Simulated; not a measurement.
Sn32PO31: geometry relaxation (part 1 of 4)

- system: Sn32PO31 (defect cell, 64 atoms in the cell)
- method: DFT PBE, scalar-relativistic, plane waves, PAW, spin-polarised

The structure derives from an entry of the Crystallography Open Database.

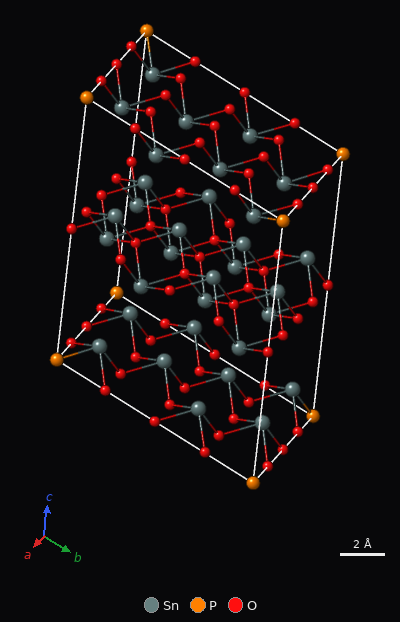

Fig. 1: The starting structure (ball-and-stick view of the cell of the calculation, seen slightly off an axis). An atom can appear more than once, as a periodic image.

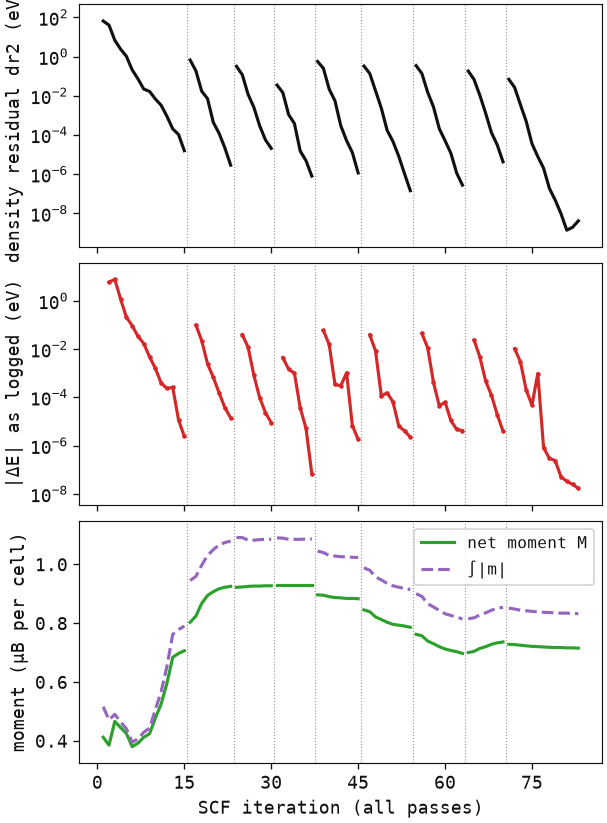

Fig. 2: Convergence of the self-consistent field: density residual dr2, size of the energy change and magnetic moment against the SCF iteration. The dotted lines part the SCF passes of the relaxation: geometry steps, rejected trials and re-solves on a re-selected basis. The 9 passes take 7 to 15 iterations each, 83 in all. The net moment goes from 0.4 to 0.7 μB per cell.

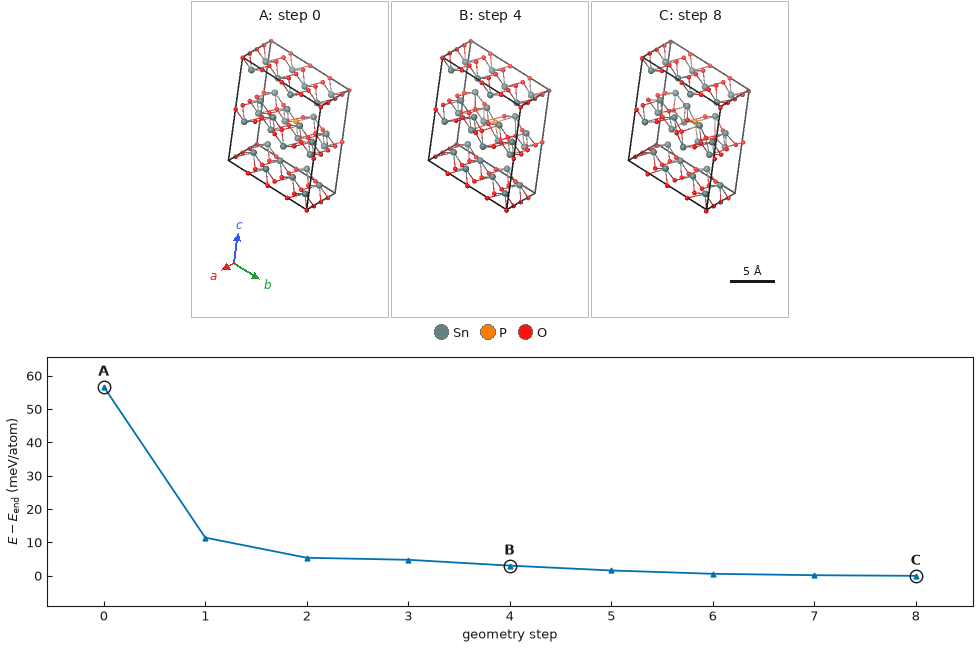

Fig. 3: Frames of the relaxation (ball-and-stick view of the cell of the calculation (origin shifted), seen slightly off an axis) above the curves, on which the letters mark them (the first geometry is step 0 here and step 1 in the log).

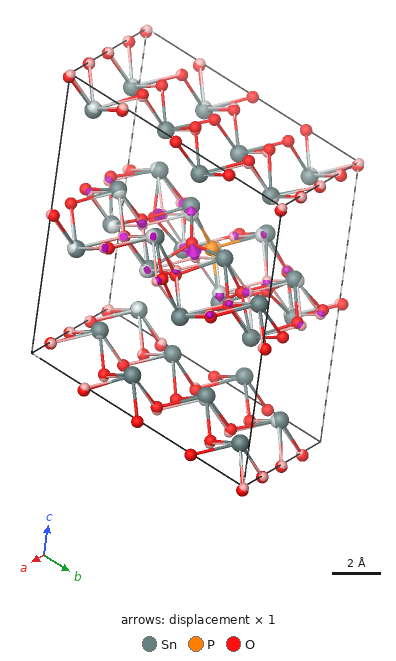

Fig. 4: Start (faint) and end (solid) with the displacements as pink arrows, at true length (ball-and-stick view of the cell of the calculation (origin shifted), seen slightly off an axis). O55 moves most: 0.80 Å. Largest moves by element: O 0.80 Å, Sn 0.43 Å, P 0.16 Å. The cell stays as it was. Distances before and after: Sn28–O55 2.312 → 3.350 Å, Sn15–O54 2.205 → 3.120 Å, Sn2–O52 2.241 → 2.779 Å, Sn2–P33 2.192 → 2.550 Å. Bonds break: Sn15–O54 (2.20 → 3.12 Å), Sn28–O55 (2.31 → 3.35 Å). Among the angles that change: O55–Sn29–O62 116.3° → 95.8°, O54–Sn4–O57 118.9° → 99.8°, Sn8–O46–Sn28 106.7° → 125.7°. Over 8 geometry steps the energy falls by 56.7 meV per atom. Largest force component: 4.9 eV/Å at the start, 0.043 eV/Å at the end. (Atoms are counted from 1 in the order of the input.)

The input and output of the run follow.

## The input
```yaml
crystal:
  lattice:
    - [-7.5972, -7.5972, 0.0]
    - [7.5972, -7.5972, 0.0]
    - [0.0, 7.5972, 9.6816]
  atoms:
    - { symbol: Sn, position: [0.934225, 0.184225, 0.61845] }
    - { symbol: Sn, position: [0.9395408318, 0.1817511096, 0.1214939799], spin: 0.5 }
    - { symbol: Sn, position: [0.684225, 0.434225, 0.61845] }
    - { symbol: Sn, position: [0.934225, 0.684225, 0.11845] }
    - { symbol: Sn, position: [0.434225, 0.184225, 0.61845] }
    - { symbol: Sn, position: [0.684225, 0.434225, 0.11845] }
    - { symbol: Sn, position: [0.934225, 0.684225, 0.61845] }
    - { symbol: Sn, position: [0.434225, 0.184225, 0.11845] }
    - { symbol: Sn, position: [0.684225, 0.934225, 0.11845] }
    - { symbol: Sn, position: [0.184225, 0.434225, 0.61845] }
    - { symbol: Sn, position: [0.434225, 0.684225, 0.11845] }
    - { symbol: Sn, position: [0.684225, 0.934225, 0.61845] }
    - { symbol: Sn, position: [0.184225, 0.434225, 0.11845] }
    - { symbol: Sn, position: [0.434225, 0.684225, 0.61845] }
    - { symbol: Sn, position: [0.1872221784, 0.9357997851, 0.1196128969], spin: 0.5 }
    - { symbol: Sn, position: [0.184225, 0.934225, 0.61845] }
    - { symbol: Sn, position: [0.815775, 0.315775, 0.38155] }
    - { symbol: Sn, position: [0.565775, 0.065775, 0.38155] }
    - { symbol: Sn, position: [0.815775, 0.315775, 0.88155] }
    - { symbol: Sn, position: [0.565775, 0.065775, 0.88155] }
    - { symbol: Sn, position: [0.8212288063, 0.814676599, 0.8858327697], spin: 0.5 }
    - { symbol: Sn, position: [0.315775, 0.315775, 0.38155] }
    - { symbol: Sn, position: [0.565775, 0.565775, 0.88155] }
    - { symbol: Sn, position: [0.815775, 0.815775, 0.38155] }
    - { symbol: Sn, position: [0.065775, 0.065775, 0.38155] }
    - { symbol: Sn, position: [0.315775, 0.315775, 0.88155] }
    - { symbol: Sn, position: [0.565775, 0.565775, 0.38155] }
    - { symbol: Sn, position: [0.0627835853, 0.0689099434, 0.8807184986], spin: 0.5 }
    - { symbol: Sn, position: [0.315775, 0.815775, 0.88155] }
    - { symbol: Sn, position: [0.065775, 0.565775, 0.88155] }
    - { symbol: Sn, position: [0.315775, 0.815775, 0.38155] }
    - { symbol: Sn, position: [0.065775, 0.565775, 0.38155] }
    - { symbol: P, position: [0.006156156, 0.002546669, 0.0030942999], spin: 0.5 }
    - { symbol: O, position: [0.0, 0.0, 0.5] }
    - { symbol: O, position: [0.0, 0.5, 0.5] }
    - { symbol: O, position: [0.5, 0.0, 0.0] }
    - { symbol: O, position: [0.75, 0.25, 0.5] }
    - { symbol: O, position: [0.0, 0.5, 0.0] }
    - { symbol: O, position: [0.5, 0.0, 0.5] }
    - { symbol: O, position: [0.75, 0.25, 0.0] }
    - { symbol: O, position: [0.5, 0.5, 0.5] }
    - { symbol: O, position: [0.75, 0.75, 0.0] }
    - { symbol: O, position: [0.25, 0.25, 0.5] }
    - { symbol: O, position: [0.5, 0.5, 0.0] }
    - { symbol: O, position: [0.75, 0.75, 0.5] }
    - { symbol: O, position: [0.25, 0.25, 0.0] }
    - { symbol: O, position: [0.25, 0.75, 0.0] }
    - { symbol: O, position: [0.25, 0.75, 0.5] }
    - { symbol: O, position: [0.7453741981, -0.0023613567, -0.0018175653] }
    - { symbol: O, position: [0.0, 0.25, 0.5] }
    - { symbol: O, position: [0.75, 0.0, 0.5] }
    - { symbol: O, position: [0.0036062803, 0.2487665178, 0.0008436877] }
    - { symbol: O, position: [0.75, 0.5, 0.5] }
    - { symbol: O, position: [0.001657622, 0.7556050914, 0.0032691136] }
    - { symbol: O, position: [0.2530792397, -0.0004956621, 0.0050795912] }
    - { symbol: O, position: [0.5, 0.25, 0.5] }
    - { symbol: O, position: [0.75, 0.5, 0.0] }
    - { symbol: O, position: [0.0, 0.75, 0.5] }
    - { symbol: O, position: [0.25, 0.0, 0.5] }
    - { symbol: O, position: [0.5, 0.25, 0.0] }
    - { symbol: O, position: [0.25, 0.5, 0.5] }
    - { symbol: O, position: [0.5, 0.75, 0.0] }
    - { symbol: O, position: [0.25, 0.5, 0.0] }
    - { symbol: O, position: [0.5, 0.75, 0.5] }
magnetization:
  spin_polarized: true
basis:
  ecutwfc: 420
  fft_grid_basis: typed
kpoints:
  mp_grid: { grid: [1, 1, 1] }
hamiltonian:
  xc: pbe
  pseudopotentials: { kind: paw }
scf:
  occupations: { method: gaussian, width: 0.05 }
output:
  forces: true
  stress: false
  eigenvalues: false
  bader: false
  write_density: false
  volumetric_format: npy
  populations: true
relax:
  adjacent_minimum: "off"
  max_steps: 30
  f_tol: 0.05
```

Run as:
```bash
dft run input.yaml --threads 8 --pin off --max-ram 16384MiB --backend cpu --events-out ev --progress --plain --runs-dir out
```

## Output
```
settings of this run that can trade accuracy for cost: output.eigenvalues: false. Do not mix this run's numbers with those of runs without the same settings; the input reference describes each key
Engine: dft, x86_64-unknown-linux-gnu
Pseudopotentials: kind: paw
Pseudopotential: Sn, paw, valence charge 14, recommended cutoff 420 eV (normal), Sn.paw
Pseudopotential: P, paw, valence charge 5, recommended cutoff 420 eV (normal), P.paw
Pseudopotential: O, paw, valence charge 6, recommended cutoff 420 eV (normal), O.paw
Functional definition: PBE
  parameter kappa = 0.804
  parameter beta = 0.06672455060314922
  exchange = pbe_x(kappa = kappa, mu = beta*pi^2/3)
  correlation = pbe_c(beta = beta)
Crystal: 64 atoms, lattice volume = 1117.594 Å³
Basis set: ecut = 420 eV, 21881 PW (Γ), exchange–correlation on 144×144×180 points (8 copies of the dense FFT grid, shifted against one another)
Bands: 385, of which v1, the nominal top of the filled ones, is band 320 counted from 1 (319 counted from 0)
Symmetry: 1 space group operations
Space group: P1 (ITA 1), of the structure as read, at distance tolerance 1.0e-4 Å
Magnetic group: BNS 1.1 (UNI 1), of the structure as read, at distance tolerance 1.0e-4 Å
k-points: 1
Non-local potential: Sn, projectors of the file, l = 0: 2, l = 1: 2, l = 2: 2, l = 3: 2
Non-local potential: P, projectors of the file, l = 0: 2, l = 1: 2, l = 2: 2
Non-local potential: O, projectors of the file, l = 0: 2, l = 1: 2, l = 2: 1
PAW form: soft (Blöchl's): semilocal exchange-correlation on the pseudo side does not see the compensation charge
PAW one-centre angular grid: Sn, 590 points (default); XC on 64 Gauss nodes
PAW one-centre angular grid: P, 110 points (default); XC on 64 Gauss nodes
PAW one-centre angular grid: O, 110 points (default); XC on 64 Gauss nodes
Initial density: superposition of atomic densities (chi_scale 0.1, normalization cell, long waves kept (reshape's long-wave potential 0.47 eV rms))
Starting moments: Σ|m| = 2.5 μB on 5 of 64 sites
Initial wavefunctions: pseudopotential atomic-orbital guess
Functional: x = pbe(κ = 0.804, μ = 0.2195149727645171), c = pbe(β = 0.06672455060314922)
SCF iter   1: F=—  HF=-211130.755584 eV  |F-HF|=—  |Δ(HF+E_count)|=         —  Δρ=2.97e-2 (↑2.59e-2 ↓2.97e-2)  dr2=6.48e1  dr2_m=6.94e-1  M=0.412 μB ∫|m|=0.516 μB  β_m=0.30  ethr=3.10e-3  ⟨swp⟩=8.0  Hψ=3247  notcnv=0  defer=9
preconditioner: auto → Kerker (q_TF=auto, 2.486 Å⁻¹)  [metal: Δε(μ)=0.035 eV  Ē_g=18.423 eV  σ=0.050 eV  W_gap=0.38  n_scr=290 (ndim 8)  ℏωp=28.1 eV  f_vac=0.000  D(μ)=22.26/eV (n_scr^D=128)]
spin=Collinear: Kerker preconditioning applied to the charge; magnetization (m = ρ↑ − ρ↓) channel mixes plain (no charge-response kernel on spin).
SCF iter   2: F=—  HF=-211124.845172 eV  |F-HF|=—  |Δ(HF+E_count)|=    5.91e0  Δρ=2.11e-2 (↑1.82e-2 ↓2.11e-2)  dr2=4.02e1  dr2_m=3.43e-1  M=0.385 μB ∫|m|=0.471 μB  β_m=0.30  ethr=3.10e-3  ⟨swp⟩=3.0  Hψ=897  notcnv=0  defer=118
SCF iter   3: F=—  HF=-211117.102395 eV  |F-HF|=—  |Δ(HF+E_count)|=    7.74e0  Δρ=9.09e-3 (↑8.71e-3 ↓9.09e-3)  dr2=6.77e0  dr2_m=1.71e-1  M=0.466 μB ∫|m|=0.490 μB  β_m=0.30  ethr=3.10e-3  ⟨swp⟩=3.5  Hψ=1314  notcnv=0  defer=118
SCF iter   4: F=—  HF=-211115.929330 eV  |F-HF|=—  |Δ(HF+E_count)|=    1.17e0  Δρ=5.58e-3 (↑5.58e-3 ↓5.48e-3)  dr2=2.39e0  dr2_m=8.54e-2  M=0.445 μB ∫|m|=0.464 μB  β_m=0.30  ethr=1.06e-3  ⟨swp⟩=3.0  Hψ=1119  notcnv=0  defer=118
SCF iter   5: F=—  HF=-211115.720418 eV  |F-HF|=—  |Δ(HF+E_count)|=   2.09e-1  Δρ=3.75e-3 (↑3.75e-3 ↓3.70e-3)  dr2=1.03e0  dr2_m=4.27e-2  M=0.425 μB ∫|m|=0.441 μB  β_m=0.30  ethr=3.74e-4  ⟨swp⟩=4.0  Hψ=914  notcnv=0  defer=118
SCF iter   6: F=—  HF=-211115.627894 eV  |F-HF|=—  |Δ(HF+E_count)|=   9.25e-2  Δρ=2.26e-3 (↑1.94e-3 ↓2.26e-3)  dr2=2.09e-1  dr2_m=2.13e-2  M=0.380 μB ∫|m|=0.395 μB  β_m=0.30  ethr=1.61e-4  ⟨swp⟩=3.5  Hψ=939  notcnv=0  defer=118
SCF iter   7: F=—  HF=-211115.594266 eV  |F-HF|=—  |Δ(HF+E_count)|=   3.36e-2  Δρ=1.41e-3 (↑1.41e-3 ↓1.40e-3)  dr2=7.21e-2  dr2_m=1.06e-2  M=0.392 μB ∫|m|=0.407 μB  β_m=0.30  ethr=3.27e-5  ⟨swp⟩=2.5  Hψ=1481  notcnv=0  defer=118
SCF iter   8: F=—  HF=-211115.611022 eV  |F-HF|=—  |Δ(HF+E_count)|=   1.68e-2  Δρ=1.01e-3 (↑1.01e-3 ↓9.15e-4)  dr2=2.18e-2  dr2_m=5.38e-3  M=0.412 μB ∫|m|=0.429 μB  β_m=0.30  ethr=1.13e-5  ⟨swp⟩=2.0  Hψ=1238  notcnv=0  defer=118
Mixer restart at iter 8: flushing history
spin-set hold released at iteration 8 (site moments contracting): the magnetisation degrees of freedom join the quasi-Newton model from the next iteration; the mixer history was flushed
SCF iter   9: F=—  HF=-211115.606280 eV  |F-HF|=—  |Δ(HF+E_count)|=   4.74e-3  Δρ=7.16e-4 (↑7.16e-4 ↓6.79e-4)  dr2=1.66e-2  dr2_m=2.72e-3  M=0.424 μB ∫|m|=0.443 μB  β_m=0.59  ethr=3.41e-6  ⟨swp⟩=2.0  Hψ=831  notcnv=0  defer=118
SCF iter  10: F=—  HF=-211115.604704 eV  |F-HF|=—  |Δ(HF+E_count)|=   1.58e-3  Δρ=2.47e-4 (↑2.47e-4 ↓2.23e-4)  dr2=6.80e-3  dr2_m=8.25e-5  M=0.477 μB ∫|m|=0.506 μB  β_m=0.68  ethr=2.60e-6  ⟨swp⟩=2.5  Hψ=1444  notcnv=0  defer=118
SCF iter  11: F=—  HF=-211115.605090 eV  |F-HF|=—  |Δ(HF+E_count)|=   3.87e-4  Δρ=1.46e-4 (↑1.39e-4 ↓1.46e-4)  dr2=3.25e-3  dr2_m=3.65e-5  M=0.525 μB ∫|m|=0.567 μB  β_m=0.70  ethr=1.06e-6  ⟨swp⟩=2.0  Hψ=907  notcnv=0  defer=118
SCF iter  12: F=—  HF=-211115.605322 eV  |F-HF|=—  |Δ(HF+E_count)|=   2.31e-4  Δρ=8.88e-5 (↑8.88e-5 ↓6.53e-5)  dr2=8.86e-4  dr2_m=3.11e-5  M=0.596 μB ∫|m|=0.653 μB  β_m=0.85  ethr=5.09e-7  ⟨swp⟩=2.5  Hψ=968  notcnv=0  defer=118
SCF iter  13: F=—  HF=-211115.605579 eV  |F-HF|=—  |Δ(HF+E_count)|=   2.57e-4  Δρ=6.52e-5 (↑6.52e-5 ↓5.56e-5)  dr2=2.03e-4  dr2_m=3.76e-6  M=0.684 μB ∫|m|=0.762 μB  β_m=0.84  ethr=1.39e-7  ⟨swp⟩=3.0  Hψ=1078  notcnv=0  defer=118
SCF iter  14: F=—  HF=-211115.605590 eV  |F-HF|=—  |Δ(HF+E_count)|=   1.15e-5  Δρ=4.06e-5 (↑4.06e-5 ↓3.44e-5)  dr2=1.05e-4  dr2_m=1.27e-6  M=0.697 μB ∫|m|=0.778 μB  β_m=0.91  ethr=3.18e-8  ⟨swp⟩=3.0  Hψ=986  notcnv=0  defer=118
SCF iter  15: F=-211115.605584 eV  HF=-211115.605593 eV  |F-HF|=8.74e-6  |Δ(HF+E_count)|=   2.40e-6  Δρ=1.28e-5 (↑1.26e-5 ↓1.28e-5)  dr2=1.56e-5  dr2_m=4.08e-8  M=0.706 μB ∫|m|=0.790 μB  ethr=9.78e-9  ⟨swp⟩=3.0  Hψ=2082  notcnv=0
SCF 1 converged in 15 iterations: F = -211115.605584 eV  dr2 = 1.56e-5
  greatest PAW one-centre occupation: 0.994 electrons in one spin orbital (limit 2), on the Sn atom at site 7 (counted from 0), in its partial waves of l = 2
relax step   1: F+E_penalty+E_count = -211115.60558414 eV  Δ(F+E_penalty+E_count) = +0.000e0 eV  max|allowed force component| = 4.935e0 eV/Å  Δτ_max = 0.0000 Å  (15 SCF iters, dr2 threshold 6.25e-5 eV, accepted)
Initial density: handed on by an earlier stage of this run
Starting moments: Σ|m| = 2.5 μB on 5 of 64 sites; this step starts from the density that it was given
Initial wavefunctions: those handed on with the density
iter 1 solved again at ethr=1.02e-4 eV; its pass at ethr=3.10e-3 eV (dr2=6.54e-1 eV) is discarded
```

The run behind this (64 atoms in its input) needed 53 s of wall time on 8 threads of Intel Xeon 6975P-C (Granite Rapids), with a peak memory of 2.6 GiB. The host was shared, so the time is rough. The program was a development build.
